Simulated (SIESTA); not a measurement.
**Energy of KPt along an even scaling of the cell**

System: KPt (P-6m2, 2 atoms in the cell).
Method: Kohn-Sham DFT of a periodic cell, PBE, PseudoDojo 0.4 standard, converted to PSML, no spin polarisation (SIESTA 5.4.2).

The 7 runs differ only in the geometry, by an even scaling of the cell at fixed fractional positions. The structure derives from a Materials Project entry.

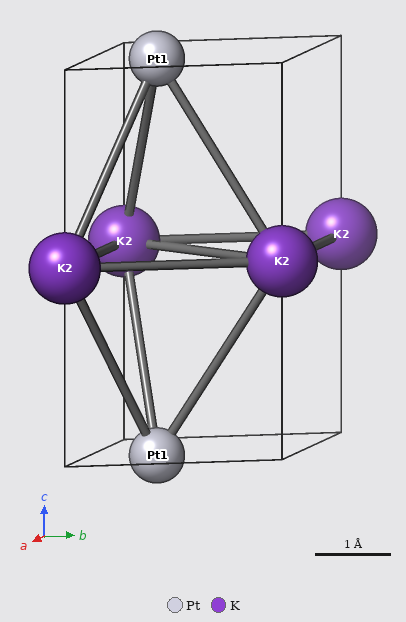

Figure 1. The structure of run 4 (ball-and-stick view of the cell of the calculation, seen slightly off an axis; atoms are numbered from 1 in the order of the input). An atom can appear more than once, as a periodic image.

**Input of run 4**
```
SystemName                      KPt
SystemLabel                     KPt
NumberOfSpecies                 2
NumberOfAtoms                   2
%block ChemicalSpeciesLabel
  1  78 Pt
  2  19 K
%endblock ChemicalSpeciesLabel

LatticeConstant                 1.0 Ang
%block LatticeVectors
     3.0008472788     0.0000000000     0.0000000000
    -1.5004236394     2.5988099763     0.0000000000
     0.0000000000     0.0000000000     5.3455780000
%endblock LatticeVectors
AtomicCoordinatesFormat         Ang
%block AtomicCoordinatesAndAtomicSpecies
     1.5004236396     0.8662699920     0.0000000000  1
     0.0000000000     0.0000000000     2.6727890000  2
%endblock AtomicCoordinatesAndAtomicSpecies

%block kgrid.MonkhorstPack
   10   0   0  0.0
    0  10   0  0.0
    0   0   5  0.0
%endblock kgrid.MonkhorstPack
XC.Functional                   GGA
XC.Authors                      PBE
PAO.BasisSize                   DZP
PAO.EnergyShift                 0.003 Ry
Mesh.Cutoff                     800 Ry
OccupationFunction              FD
ElectronicTemperature           0.05 eV
MaxSCFIterations                120
SCF.MustConverge                false
SCF.Mixer.Method                Pulay
SCF.Mixer.Weight                0.25
SCF.Mixer.History               8
SCF.DM.Tolerance                5.0e-05
SCF.H.Tolerance                 1.0e-03 eV
WriteForces                     true
Charge.Mulliken                 end
%block PAO.Basis
  Pt 5
  n=5 0 2
    2.732 0.000
  n=6 0 2
    7.326 0.000
  n=5 1 2
    3.260 0.000
  n=6 1 1
    7.326
  n=5 2 2
    5.692 0.000
  K 5
  n=3 0 2
    3.889 0.000
  n=4 0 2
    9.500 0.000
  n=3 1 2
    4.612 0.000
  n=4 1 1
    9.500
  n=3 2 1
    7.000
%endblock PAO.Basis
```

Command:
```bash
siesta < KPt.fdf > KPt.out 2>&1
```

Lattice vectors (Å) and fractional positions of run 4:
```
   3.000847    0.000000    0.000000
  -1.500424    2.598810    0.000000
   0.000000    0.000000    5.345578
Pt  0.666667  0.333333  0.000000
K   0.000000  0.000000  0.500000
```

Run 3 differs from it as follows:
```diff
-     3.0008472788     0.0000000000     0.0000000000
-    -1.5004236394     2.5988099763     0.0000000000
-     0.0000000000     0.0000000000     5.3455780000
+     2.9807067573     0.0000000000     0.0000000000
+    -1.4903533787     2.5813677731     0.0000000000
+     0.0000000000     0.0000000000     5.3097005566
-     1.5004236396     0.8662699920     0.0000000000  1
-     0.0000000000     0.0000000000     2.6727890000  2
+     1.4903533788     0.8604559243     0.0000000000  1
+     0.0000000000     0.0000000000     2.6548502783  2
```

**Results, with one run withheld**

```tsv
run	volume per atom (Å³)	free energy per atom, from the lowest run given (meV)	pressure (GPa)
1	19.593	15.72	4.45
2	20.010	6.51	2.67
3	20.427	?	?
4	20.844	0.00	−0.02
5	21.261	1.76	−1.28
6	21.678	6.46	−2.30
7	22.095	13.55	−3.12
```

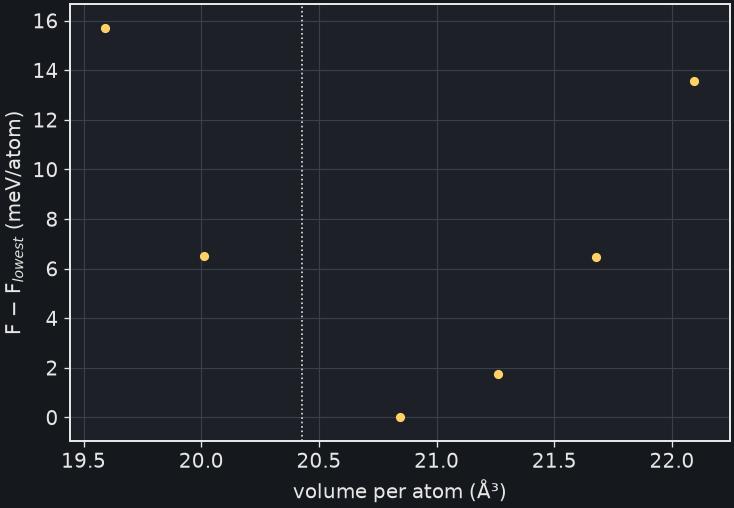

Figure 2. Free energy per atom of the runs given; the dotted line marks run 3.

What should run 3 give?

A cubic polynomial in V^(−2/3) (the Birch–Murnaghan form), fitted to the 6 runs given, misses them by at most 0.04 meV per atom. With x = V^(−2/3) − 0.13187 Å⁻², it reads F = 0.033109 − 311.05 x + 5.1883e+05 x² + 2.5176e+06 x³ (meV per atom). At run 3 it gives 1.42 meV per atom, and the run itself gives 1.52. The slope of the fit gives a pressure −dF/dV of 1.22 GPa there, and the run prints 1.21 GPa. The fit has its minimum at 20.812 Å³ per atom, where V d²F/dV² gives 62.3 GPa. Cell shape and fractional positions are held, so this is the stiffness under even scaling; the relaxed bulk modulus wasn't computed.

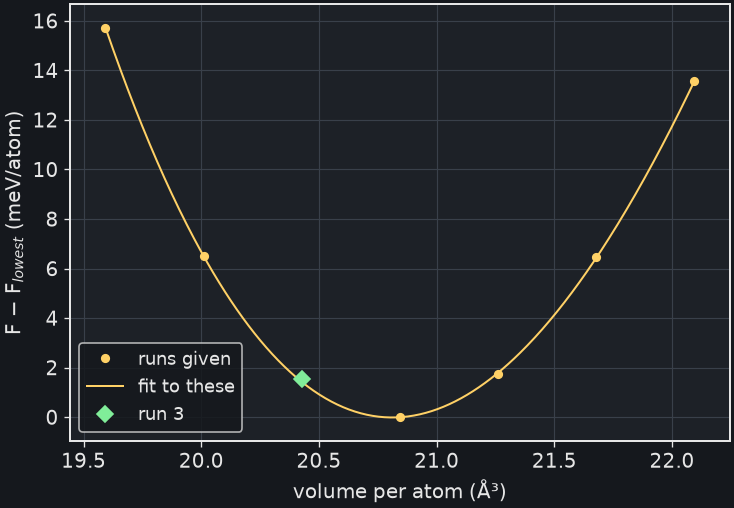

Figure 3. The fit and the withheld run.

**Some lines of the output (run 3)**
```
[...]
outcell: Cell volume (Ang**3)        :     40.8544
stepf: Fermi-Dirac step function
siesta: Etot    =     -4367.500329
siesta: FreeEng =     -4367.516113
        iscf     Eharris(eV)        E_KS(eV)     FreeEng(eV)     dDmax    Ef(eV) dHmax(eV)
siesta: E_KS(eV) =            -4370.3635
siesta: E_KS - E_eggbox =     -4370.3635
siesta: Etot    =     -4370.363454
siesta: FreeEng =     -4370.375512
siesta:         Fermi =      -4.354394
siesta: Cell volume =         40.854431 Ang**3
    Orbital volume contribution        =           3.000433 eV
```

Notes: Points of doubt noted for this run: mulliken charges of long orbitals. Spin–orbit coupling is left out, which matters for Pt. With a small basis of atomic orbitals these values can differ much from converged plane-wave results.

Time and hardware: 7 timed runs behind this (PBE single point; inputs of 2 atoms) took 59 to 66 s of wall time each (median 64 s), on one thread of Arm Neoverse V1. The hosts were shared with other jobs, which can slow a run.
